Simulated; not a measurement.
Geometry relaxation of HF

HF, computed with RKS PBE0-D4/def2-TZVP.

Figures and captions count atoms from 1; the log counts them from 0 in places.

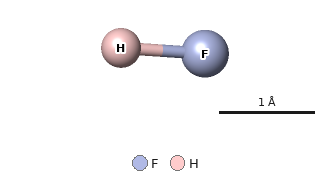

Figure 1. The input geometry (ball-and-stick view, seen at a tilt). Bond lengths as drawn: F–H 0.93 Å.

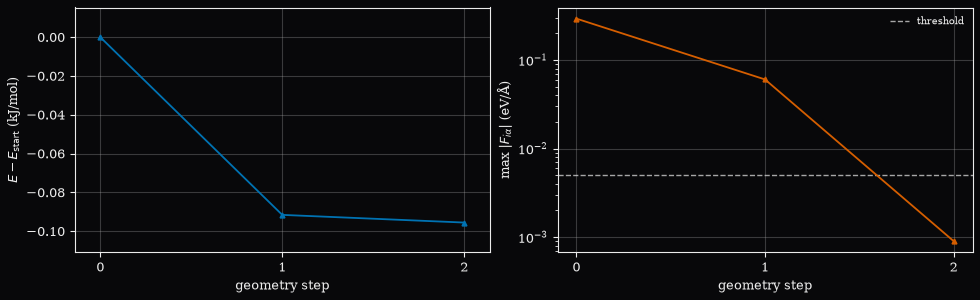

Figure 2. Progress of the relaxation, step by step (the first geometry is step 0 here and step 1 in the log). Over 2 geometry steps the energy falls by 0.10 kJ/mol. Largest force component: 0.29 eV/Å at the start, 0.0009 eV/Å at the end. No atom moves by more than 0.005 Å after the best rigid fit. Among the contacts that change: F1–H2 0.926 → 0.920 Å. (Atoms are counted from 1 in the order of the input.)

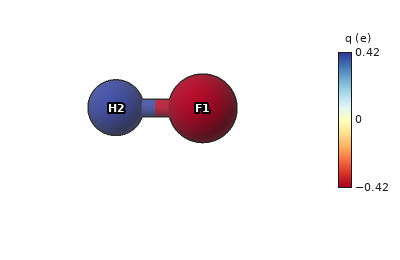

Figure 3. Mulliken charges, as the colour of each atom (ball-and-stick view, seen on its broad side; atoms are numbered from 1 in the order of the input; Mulliken charges depend strongly on the basis). By element: F −0.40 and H +0.40 e.

The input that produced these results follows, with the program's output.

Input:
```yaml
crystal:
  periodic: [false, false, false]
  atoms:
    - {symbol: F, position_ang: [1.793478, -0.993574, 1.184878]}
    - {symbol: H, position_ang: [2.014850, -0.200502, 0.761623]}
basis:
  gaussian: {orbitals: def2-TZVP}
hamiltonian: {xc: pbe0, dispersion: d4}
relax: {f_tol: 0.005, max_steps: 200}
```

Run as:
```bash
dft run in.yaml --threads 8 --pin off --events-out ev --progress --plain --max-ram 19148MiB
```

The program's output:
```
Functional definition: PBE0
  name "PBE0"
  cite "Adamo & Barone, J. Chem. Phys. 110, 6158 (1999) doi:10.1063/1.478522"
  cite "Perdew, Burke & Ernzerhof, Phys. Rev. Lett. 77, 3865 (1996) doi:10.1103/PhysRevLett.77.3865"
  parent pbe
  parameter a = 0.25
  parameter kappa = 0.804
  parameter beta = 0.06672455060314922
  exchange = (1 - a)*pbe_x(kappa = kappa, mu = beta*pi^2/3) + a*exact_x
  correlation = pbe_c(beta = beta)
200 factors; their error is unknown
mean field evaluation 1: about -2730.4211 eV, gradient 3.2e1 eV
mean field evaluation 2: about -2729.1462 eV, gradient 4.5e1 eV
mean field evaluation 4: about -2731.7880 eV, gradient 1.2e-1 eV
mean field evaluation 8: about -2731.8007 eV, gradient 1.2e-2 eV
mean field -2731.80070801 eV, -100.3918243385 hartree, gradient 6.9e-6 eV, S^2 0.000000; 0 other end points of the search recorded, 0 dependent functions left out
the calculation of the forces begins
reference -2731.80071654 eV, -100.3918246517 hartree; 5, 5 occupied and 32, 32 virtual orbitals, 200 factors
relax step   1: F+E_penalty+E_count = -2731.80222319 eV  Δ(F+E_penalty+E_count) = +0.000e0 eV  max|allowed force component| = 2.929e-1 eV/Å  Δτ_max = 0.0000 Å  (21 SCF iters, accepted)
these checks for a lower state are left out or cut short: starts, cluster_reference, orbital_swaps, neighbouring_geometries, increment
200 factors; their error is unknown
mean field evaluation 16: about -2731.7890 eV, gradient 2.5e-4 eV
mean field -2731.80165859 eV, -100.3918592715 hartree, gradient 2.5e-5 eV, S^2 0.000000; 0 other end points of the search recorded, 0 dependent functions left out
the calculation of the forces begins
reference -2731.80166704 eV, -100.3918595822 hartree; 5, 5 occupied and 32, 32 virtual orbitals, 200 factors
relax step   2: F+E_penalty+E_count = -2731.80317227 eV  Δ(F+E_penalty+E_count) = -9.491e-4 eV  max|allowed force component| = 6.027e-2 eV/Å  Δτ_max = 0.0023 Å  (25 SCF iters, accepted)
these checks for a lower state are left out or cut short: starts, cluster_reference, orbital_swaps, neighbouring_geometries, increment
200 factors; their error is unknown
mean field -2731.80169996 eV, -100.3918607920 hartree, gradient 2.5e-5 eV, S^2 0.000000; 0 other end points of the search recorded, 0 dependent functions left out
the calculation of the forces begins
reference -2731.80170840 eV, -100.3918611020 hartree; 5, 5 occupied and 32, 32 virtual orbitals, 200 factors
relax step   3: F+E_penalty+E_count = -2731.80321325 eV  Δ(F+E_penalty+E_count) = -4.099e-5 eV  max|allowed force component| = 9.020e-4 eV/Å  Δτ_max = 0.0006 Å  (25 SCF iters, accepted)
200 factors; their error is unknown
mean field evaluation 32: about -2731.7890 eV, gradient 2.0e-5 eV
mean field -2731.80169996 eV, -100.3918607920 hartree, gradient 2.5e-5 eV, S^2 0.000000; 1 other end points of the search recorded, 0 dependent functions left out
the calculation of the forces begins
reference -2731.80170840 eV, -100.3918611020 hartree; 5, 5 occupied and 32, 32 virtual orbitals, 200 factors
Total energy: -2731.80322169 eV, -100.3919167143 hartree
Atom 0 at     1.794168    -0.991103     1.183559 Å, force    -0.000252    -0.000902     0.000481 eV/Å
Atom 1 at     2.014160    -0.202973     0.762942 Å, force     0.000252     0.000902    -0.000481 eV/Å
Dipole moment:     0.095841     0.343353    -0.183244 e Å
```

Trajectory as extended XYZ (Å, eV, eV/Å), 3 frames, from step=1 to step=3:
```
2
Properties=species:S:1:pos:R:3:forces:R:3 step=1 energy=-2731.80222
F     1.7935   -0.9936    1.1849    0.0818   0.2929  -0.1563
H     2.0149   -0.2005    0.7616   -0.0818  -0.2929   0.1563
2
Properties=species:S:1:pos:R:3:forces:R:3 step=2 energy=-2731.80317
F     1.7940   -0.9916    1.1838    0.0168   0.0603  -0.0322
H     2.0143   -0.2025    0.7627   -0.0168  -0.0603   0.0322
2
Properties=species:S:1:pos:R:3:forces:R:3 step=3 energy=-2731.80321
F     1.7942   -0.9911    1.1836   -0.0003  -0.0009   0.0005
H     2.0142   -0.2030    0.7629    0.0003   0.0009  -0.0005
```

Summary:

- outcome: converged
- total energy: −2731.8032 eV
- mean-field energy: −2731.8017 eV
- dispersion energy: −0.0015 eV
- SCF solution under orbital rotations: stable
- largest force (length of the vector) at the end: 0.001 eV/Å
- dipole moment: 1.93 D
- hardware: 8 threads of Arm Neoverse V1, 23 GiB of memory available, shared host
- peak memory: 0.46 GiB

Timing: the PBE0-D4/def2-TZVP relaxation behind this (2 atoms in its input) took 0.3 s of wall time on 8 threads of Arm Neoverse V1. The machine was shared with other jobs. The program was a development build.
